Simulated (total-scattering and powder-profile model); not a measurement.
# A simulated diffractometer scan of Mg₃Sb₂

Mg₃Sb₂, trigonal, space group P3̄m1 (No. 164), with a = 4.582 Å and c = 7.244 Å. The scan is simulated, not measured: kinematic lines for neutrons of 2.41 Å (nuclear scattering alone), an instrument's peak width, crystallites of 25 nm, a background and counting noise; each point is the mean of two steps.

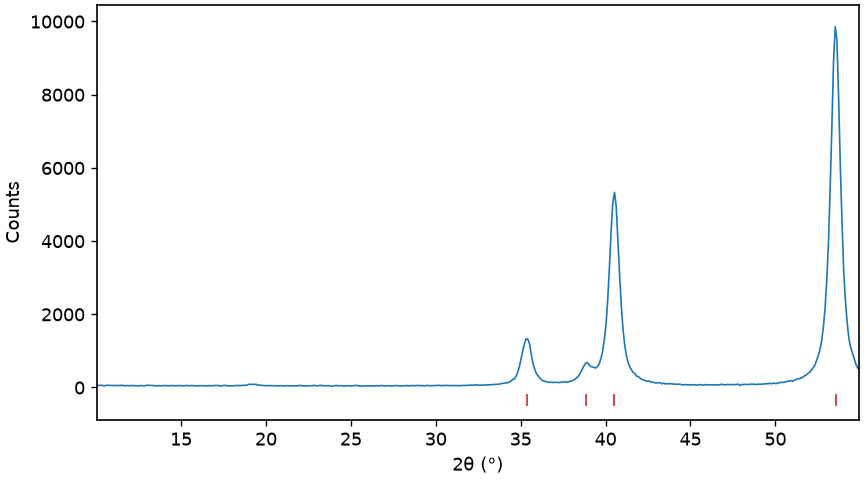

The ticks mark the lines that reach 0.4 % of the strongest; all four that reach 3 % of the strongest form maxima of their own. The highest peak, at 53.55°, is (012) with d = 2.675 Å.

Measured cost of this study's runs, whether or not they are used above (pymatgen, X-ray powder pattern, Mg3Sb2): 2 runs, 1.5 s each, on 1 thread of Arm Neoverse V1, shared host.
